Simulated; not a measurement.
**TiRh: the spin part of the Knight shift**

Aim: the contact shift that conduction electrons give to the nuclei of TiRh, and how far it is converged.

Program: an electronic-structure code. Level of theory: DFT, PBE, plane-wave PAW, default files (PAW set soft_2), collinear spin, scalar-relativistic. Results are calculated unless marked as measured.

**1. Starting point**

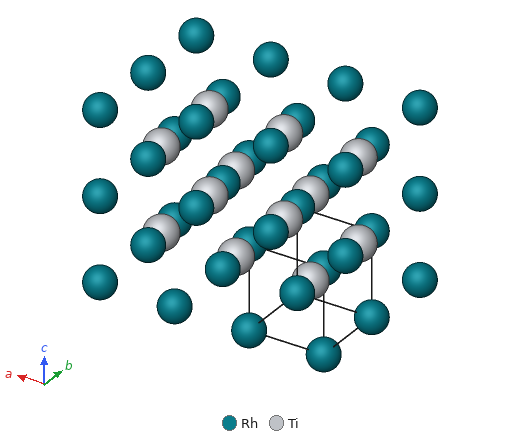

The cell as given, from a free direction (rhodium blue, titanium light grey). 3×2×2 cells are drawn. Some periodic images of atoms are drawn too.

As a file:

```cif
data_structure
_symmetry_space_group_name_H-M 'P4/mmm'
_symmetry_Int_Tables_number 123
_cell_length_a 2.9880
_cell_length_b 2.9880
_cell_length_c 3.3500
_cell_angle_alpha 90.000
_cell_angle_beta 90.000
_cell_angle_gamma 90.000
_cell_volume 29.91
loop_
_atom_site_label
_atom_site_type_symbol
_atom_site_symmetry_multiplicity
_atom_site_Wyckoff_symbol
_atom_site_fract_x
_atom_site_fract_y
_atom_site_fract_z
_atom_site_occupancy
Rh1 Rh 1 a 0.00000 0.00000 0.00000 1
Ti1 Ti 1 d 0.50000 0.50000 0.50000 1
```

The cell is an entry of the Crystallography Open Database; it need not be the form that is stable at ambient conditions.

**2. The crystal in a Zeeman field**

A field acting on the spins alone polarises the electrons at the Fermi level, and through exchange the cores. The spin density that this leaves at a nucleus gives the contact field (2μ₀/3) μB ρ_s, and its ratio to B is the isotropic contact shift K; the spin-dipolar anisotropy is not included. The field, 300 T, is far above laboratory fields so that the moment stands clear of numerical noise; it splits the spins by 35 meV, against a smearing of 100 meV. The net moment comes from states near the Fermi level, so the mesh must be dense.

File input.yaml:

```yaml
crystal:
  lattice:
    - [2.988, 0.0, 0.0]
    - [0.0, 2.988, 0.0]
    - [0.0, 0.0, 3.35]
  atoms:
    - { symbol: Rh, position: [0.0, 0.0, 0.0] }
    - { symbol: Ti, position: [0.5, 0.5, 0.5] }
kpoints:
  mp_grid: { grid: [18, 18, 16] }
scf:
  lower_state_search: "off"
  occupations: { method: fermi_dirac, width: 0.1 }
  convergence: { dr2_threshold: 1.0e-10 }
hamiltonian:
  xc: pbe
output:
  efg: { contact_densities: true, quadrupole_moments_barn: { Ti: 0.302 } }
  forces: false
  dos: { de: 0.02 }
  write_density: true
  write_potential: true
  elf: true
  volumetric_format: npy
magnetization:
  spin_polarized: true
  magnetic_field: 300
```

Started as:

```
$ dft run input.yaml --threads 4 --pin off --max-ram 8192MiB --backend cpu --events-out ev --progress --plain --runs-dir out
```

Numbers of over 12 decimals in the logs are rounded to 6 here.

The program printed:

```text
[a pick of lines, long numbers rounded; other set-up, energy and force rows are left out]
Functional definition: PBE
Basis set: ecut = 420 eV, 575 PW (Γ)
Symmetry: 16 space group operations
k-points: 495 of 5184
SCF iter   1: F=—  HF=-8909.536159 eV  |F-HF|=—  |Δ(HF+E_count)|=         —  Δρ=1.91e-1 (↑1.91e-1 ↓1.91e-1)  dr2=7.30e1  dr2_m=7.06e-4  M=0.054 μB ∫|m|=0.054 μB  β_m=1.00  ethr=3.10e-3  ⟨swp⟩=4.4  Hψ=77765  notcnv=0
preconditioner: auto → none  [metal: Δε(μ)=0.002 eV  Ē_g=5.917 eV  σ=0.100 eV  W_gap=0.01  n_scr=6 (ndim 8)  ℏωp=24.5 eV  f_vac=0.000  D(μ)=3.09/eV (n_scr^D=40)  sad-step TF]
SCF iter   2: F=—  HF=-8904.865069 eV  |F-HF|=—  |Δ(HF+E_count)|=    4.67e0  Δρ=6.10e-2 (↑6.10e-2 ↓6.07e-2)  dr2=5.76e0  dr2_m=8.13e-5  M=0.041 μB ∫|m|=0.041 μB  β_m=0.30  ethr=3.10e-3  ⟨swp⟩=3.0  Hψ=52480  notcnv=0
SCF iter   3: F=—  HF=-8902.031730 eV  |F-HF|=—  |Δ(HF+E_count)|=    2.83e0  Δρ=7.12e-2 (↑6.82e-2 ↓7.12e-2)  dr2=9.13e-2  dr2_m=1.30e0  M=2.621 μB ∫|m|=2.621 μB  ethr=3.10e-3  ⟨swp⟩=2.2  Hψ=44062  notcnv=0  defer=72
SCF iter   4: F=—  HF=-8903.761012 eV  |F-HF|=—  |Δ(HF+E_count)|=         —  Δρ=5.43e-2 (↑5.43e-2 ↓4.58e-2)  dr2=5.46e-1  dr2_m=5.69e-1  M=0.879 μB ∫|m|=0.886 μB  β_m=0.30  ethr=3.15e-4  ⟨swp⟩=2.1  Hψ=35084  notcnv=0  defer=170
SCF iter   5: F=—  HF=-8903.963158 eV  |F-HF|=—  |Δ(HF+E_count)|=   2.02e-1  Δρ=4.64e-2 (↑4.64e-2 ↓3.36e-2)  dr2=1.37e0  dr2_m=2.58e-1  M=0.892 μB ∫|m|=0.898 μB  β_m=0.30  ethr=3.15e-4  ⟨swp⟩=2.7  Hψ=43326  notcnv=1  defer=162
SCF iter   6: F=—  HF=-8903.931068 eV  |F-HF|=—  |Δ(HF+E_count)|=   3.21e-2  Δρ=2.90e-2 (↑2.90e-2 ↓2.90e-2)  dr2=1.56e-1  dr2_m=1.94e-1  M=0.715 μB ∫|m|=0.723 μB  β_m=0.30  ethr=3.15e-4  ⟨swp⟩=2.1  Hψ=40106  notcnv=0  defer=35
SCF iter   7: F=—  HF=-8903.984439 eV  |F-HF|=—  |Δ(HF+E_count)|=   5.34e-2  Δρ=2.12e-2 (↑1.94e-2 ↓2.12e-2)  dr2=6.06e-3  dr2_m=1.09e-1  M=0.659 μB ∫|m|=0.667 μB  β_m=0.30  ethr=3.15e-4  ⟨swp⟩=2.6  Hψ=34296  notcnv=0  defer=5
SCF iter   8: F=—  HF=-8904.019072 eV  |F-HF|=—  |Δ(HF+E_count)|=   3.46e-2  Δρ=1.60e-2 (↑1.60e-2 ↓1.59e-2)  dr2=5.35e-4  dr2_m=6.96e-2  M=0.590 μB ∫|m|=0.599 μB  β_m=0.30  ethr=2.09e-5  ⟨swp⟩=2.0  Hψ=40317  notcnv=0  defer=5
SCF iter   9: F=—  HF=-8904.036117 eV  |F-HF|=—  |Δ(HF+E_count)|=   1.70e-2  Δρ=1.29e-2 (↑1.29e-2 ↓1.27e-2)  dr2=6.54e-4  dr2_m=4.48e-2  M=0.534 μB ∫|m|=0.544 μB  β_m=0.59  ethr=1.85e-6  ⟨swp⟩=2.3  Hψ=31133  notcnv=0  defer=5
SCF iter  10: F=—  HF=-8904.120586 eV  |F-HF|=—  |Δ(HF+E_count)|=   8.45e-2  Δρ=1.89e-2 (↑1.89e-2 ↓1.53e-2)  dr2=5.27e-1  dr2_m=7.54e-3  M=0.298 μB ∫|m|=0.308 μB  β_m=0.30  ethr=1.85e-6  ⟨swp⟩=3.0  Hψ=48521  notcnv=0  defer=5  recentre
[...]
SCF iter  12: F=—  HF=-8904.073420 eV  |F-HF|=—  |Δ(HF+E_count)|=   5.49e-3  Δρ=2.13e-3 (↑1.73e-3 ↓2.13e-3)  dr2=1.26e-4  dr2_m=1.01e-3  M=0.189 μB ∫|m|=0.198 μB  β_m=0.85  ethr=6.61e-7  ⟨swp⟩=2.0  Hψ=38619  notcnv=0  defer=2
SCF iter  13: F=—  HF=-8904.074876 eV  |F-HF|=—  |Δ(HF+E_count)|=   1.46e-3  Δρ=7.37e-4 (↑7.37e-4 ↓5.68e-4)  dr2=1.07e-4  dr2_m=9.51e-5  M=0.092 μB ∫|m|=0.093 μB  β_m=0.87  ethr=4.35e-7  ⟨swp⟩=2.6  Hψ=37790  notcnv=0  defer=2
SCF iter  14: F=—  HF=-8904.074930 eV  |F-HF|=—  |Δ(HF+E_count)|=   5.37e-5  Δρ=2.78e-4 (↑2.78e-4 ↓1.83e-4)  dr2=2.59e-5  dr2_m=1.05e-5  M=0.107 μB ∫|m|=0.107 μB  β_m=0.86  ethr=3.69e-7  ⟨swp⟩=2.0  Hψ=31424  notcnv=0  defer=2
SCF iter  15: F=—  HF=-8904.074934 eV  |F-HF|=—  |Δ(HF+E_count)|=   4.55e-6  Δρ=7.37e-5 (↑7.37e-5 ↓6.51e-5)  dr2=9.30e-7  dr2_m=1.11e-6  M=0.111 μB ∫|m|=0.112 μB  β_m=0.93  ethr=8.94e-8  ⟨swp⟩=2.5  Hψ=32192  notcnv=0  defer=2
SCF iter  16: F=—  HF=-8904.074936 eV  |F-HF|=—  |Δ(HF+E_count)|=   1.45e-6  Δρ=2.83e-5 (↑2.83e-5 ↓2.82e-5)  dr2=5.84e-7  dr2_m=5.98e-8  M=0.109 μB ∫|m|=0.110 μB  β_m=0.80  ethr=3.21e-9  ⟨swp⟩=2.0  Hψ=35439  notcnv=0  defer=2
SCF iter  17: F=—  HF=-8904.074936 eV  |F-HF|=—  |Δ(HF+E_count)|=   1.02e-7  Δρ=1.26e-5 (↑1.26e-5 ↓9.71e-6)  dr2=1.17e-7  dr2_m=1.04e-8  M=0.109 μB ∫|m|=0.110 μB  β_m=0.74  ethr=2.01e-9  ⟨swp⟩=2.0  Hψ=34796  notcnv=0  defer=2
SCF iter  18: F=—  HF=-8904.074936 eV  |F-HF|=—  |Δ(HF+E_count)|=   1.26e-8  Δρ=7.24e-6 (↑7.24e-6 ↓5.69e-6)  dr2=7.21e-8  dr2_m=1.37e-9  M=0.109 μB ∫|m|=0.110 μB  β_m=0.59  ethr=4.04e-10  ⟨swp⟩=2.5  Hψ=32654  notcnv=0  defer=2
SCF iter  19: F=—  HF=-8904.074936 eV  |F-HF|=—  |Δ(HF+E_count)|=   5.97e-9  Δρ=1.69e-6 (↑1.69e-6 ↓1.04e-6)  dr2=3.71e-10  dr2_m=4.49e-10  M=0.109 μB ∫|m|=0.110 μB  β_m=0.69  ethr=2.49e-10  ⟨swp⟩=1.0  Hψ=20790  notcnv=0  defer=2
SCF iter  20: F=—  HF=-8904.074936 eV  |F-HF|=—  |Δ(HF+E_count)|=  6.51e-10  Δρ=6.06e-7 (↑5.69e-7 ↓6.06e-7)  dr2=1.97e-10  dr2_m=6.46e-11  M=0.109 μB ∫|m|=0.110 μB  β_m=0.71  ethr=1.00e-12  ⟨swp⟩=3.0  Hψ=44107  notcnv=0
SCF iter  21: F=-8904.074936 eV  HF=-8904.074936 eV  |F-HF|=3.64e-12  |Δ(HF+E_count)|=  1.09e-10  Δρ=1.37e-7 (↑1.37e-7 ↓1.33e-7)  dr2=3.88e-12  dr2_m=4.38e-12  M=0.109 μB ∫|m|=0.110 μB  ethr=1.00e-12  ⟨swp⟩=1.0  Hψ=53678  notcnv=0
SCF converged after 21 iterations
Magnetization: 0.1090 μB (14.5545 up, 14.4455 down)
Absolute magnetization: 0.1093 μB (∫|ρ↑−ρ↓|, with the PAW one-centre terms)
Per-site moments (μB) at R_I (Å): [(0.020703, 1.112198), (0.068963, 1.112198)]
Free energy (F): -8904.074936 eV
Fermi energy:    18.462233 eV
--- PAW observables at the nuclei: V_zz in 10²¹ V/m², potentials from the cell's mean, atoms counted from 1 ---
  atom   1  Rh V_zz =    +2.210303   η = 0.0000   by run symmetry: allowed
            electrostatic potential = -7024.741746 V   contact ρ = 789900.576389 e/Å³   contact ρ_s (e/Å³): all electrons +0.032135, valence +0.068799
  atom   2  Ti V_zz =    -0.406970   η = 0.0000   by run symmetry: allowed   C_q = -2.9718 MHz
            electrostatic potential = -2536.550320 V   contact ρ = 56791.075794 e/Å³   contact ρ_s (e/Å³): all electrons -0.015030, valence +0.117938
--- Band table (eV; the first three rows and the last of 990) ---
  k-point 0 ↑: bands = ["-60.4015", "-39.0153", "-28.2779", "-28.2461", "-28.2461", "-15.2144", "-15.1150", "-15.1150", "11.0229", "13.2568", "13.3834", "16.0115", "16.0115", "16.6858", "18.7418", "19.6505", "20.9520", "21.0440", "21.0440", "24.9461", "28.3229"]
  k-point 1 ↑: bands = ["-60.4014", "-39.0152", "-28.2788", "-28.2460", "-28.2460", "-15.2187", "-15.1151", "-15.1151", "11.0885", "13.2957", "13.4099", "16.0157", "16.0157", "16.6992", "18.6898", "19.6411", "20.9300", "20.9553", "20.9553", "24.6872", "28.4891"]
  k-point 2 ↑: bands = ["-60.4012", "-39.0148", "-28.2817", "-28.2455", "-28.2455", "-15.2311", "-15.1154", "-15.1154", "11.2823", "13.4087", "13.4880", "16.0285", "16.0285", "16.7380", "18.5399", "19.6073", "20.7160", "20.7160", "20.8667", "24.0156", "28.9605"]
  k-point 494 ↓: bands = ["-60.3303", "-38.8477", "-28.3097", "-28.3097", "-28.2367", "-15.2628", "-15.2628", "-15.1657", "14.2389", "14.6545", "14.6545", "16.4886", "16.9630", "16.9630", "17.4955", "18.1037", "20.7686", "21.3520", "26.9929", "27.5672", "27.5672"]
```

The job ended after 21 s (4 threads of Arm Neoverse V1, shared host; peak memory 0.74 GiB).

The moment is 0.109 μB a cell, a spin susceptibility of 101 × 10⁻⁶ emu per mole of atoms. With 7.769 T for 1 e/Å³:

| site | nucleus | contact shift (ppm) | from valence states | rest (mostly cores) |
| --- | --- | --- | --- | --- |
| Rh | 103Rh | 832 | 1780 | -950 |
| Ti | 47Ti | -389 | 3050 | -3440 |

The split depends on the files: semicore shells that they treat as valence count in the first part.

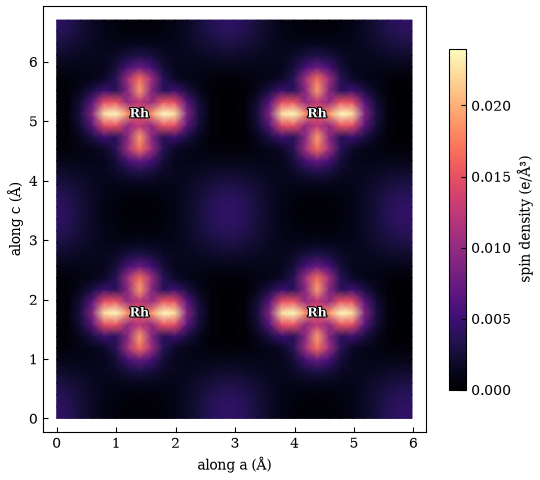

Spin density in the ac plane at fractional y = 0.000, with atoms of Rh within 0.2 Å of it. The map starts off the cell's origin, so that atoms lie inside it.

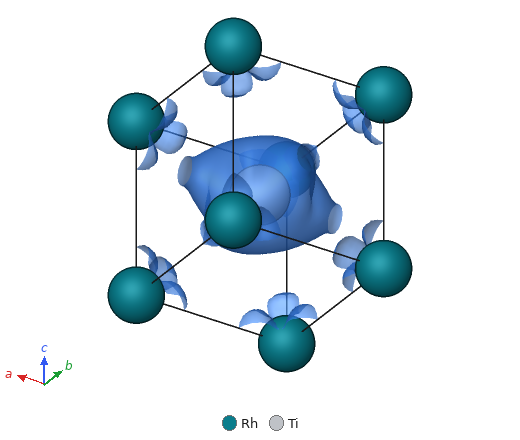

Surface of spin density = 0.0039 e/Å³, which holds about 70 % of the integral of its size.

**3. Is the response linear?**

The shift is a ratio that holds only while the moment grows in step with the field, so the field is doubled.

input.yaml: that of step 2 with these lines changed.

```diff
@@ -19,9 +19,4 @@
   forces: false
-  dos: { de: 0.02 }
-  write_density: true
-  write_potential: true
-  elf: true
-  volumetric_format: npy
 magnetization:
   spin_polarized: true
-  magnetic_field: 300
+  magnetic_field: 600
```

The program printed:

```text
[a pick of lines, long numbers rounded; other set-up, energy and force rows are left out]
[...]
Basis set: ecut = 420 eV, 575 PW (Γ)
[... 1 set-up line as in the run before ...]
k-points: 495 of 5184
[...]
SCF converged after 22 iterations
Magnetization: 0.2105 μB (14.6052 up, 14.3948 down)
Absolute magnetization: 0.2110 μB (∫|ρ↑−ρ↓|, with the PAW one-centre terms)
Per-site moments (μB) at R_I (Å): [(0.040083, 1.112198), (0.132909, 1.112198)]
Free energy (F): -8904.077725 eV
Fermi energy:    18.458118 eV
[...]
atom   1  Rh V_zz =    +2.292864   η = 0.0000   by run symmetry: allowed
[...]
atom   2  Ti V_zz =    -0.403043   η = 0.0000   by run symmetry: allowed   C_q = -2.9432 MHz
[...]
```

The job ended after 18 s (4 threads; peak memory 0.74 GiB).

The moment goes from 0.109 to 0.210 μB, a factor of 1.93, and the shift of Rh from 832 to 812 ppm. The response is not linear at these fields, so the values depend on the field used.

**4. Other settings**

Each row names what differs in the settings from the first run, the PAW files staying the same unless named (PBE, default files (PAW set soft_2), mesh 18×18×16, fermi dirac smearing of 0.1 eV, cutoff 420 eV, 300 T). Shifts in ppm; times on 4 threads of Arm Neoverse V1, shared host.

| run | time | χ_s (10⁻⁶ emu/mol) | Rh | Ti |
| --- | --- | --- | --- | --- |
| first run | 21 s | 101 | 832 | -389 |
| fermi dirac 0.05 eV | 18 s | 140 | 1890 | -401 |
| LDA | 16 s | 83.0 | 1900 | -295 |
| volume × 1.040 | 21 s | 111 | 663 | -526 |
| 1000 T | 18 s | 91.6 | 778 | -338 |

**5. What came out**

```yaml
103rh_contact_shift: 832 ppm
47ti_contact_shift: -389 ppm
spin_susceptibility: 101 × 10⁻⁶ emu per mole of atoms
```

**Reading.** The spin part of the Knight shift is 832 ppm on Rh and -389 ppm on Ti in the first run. For its size, with shifts under 60 ppm counted as 60, Rh moves most with the settings. No row of the table has a finer mesh on this cell, so the value may still hold a sampling error. Narrowing the smearing to 0.05 eV on the same mesh changes the shift of Rh by +128 %; a narrower smearing also needs a finer mesh, so this mixes a real change with noise. Another functional changes the shift of Rh by +128 % (LDA). Over the rows of this table on the first cell the shift spans 778 to 1900 ppm on Rh and -401 to -295 ppm on Ti. On Rh the cores give a negative part that offsets part of the valence part, as is usual where d states carry the induced moment. On Ti the cores give a negative part that outweighs the valence part, as is usual where d states carry the induced moment. 2 further runs of this session (failed, refused or on trial settings) are not shown. The orbital shift is left out; on d- and f-block metals such as Rh and Ti it can be large.

[Logs are printed without paths, hosts, clocks, repeated set-up lines and the standing remarks that a program may print on its own settings, such as how far it seeks lower states.]

[Hosts, paths, dates, database ids (printed as entryN), source tags and the programs' standing remarks are cut or masked in the printed files.]
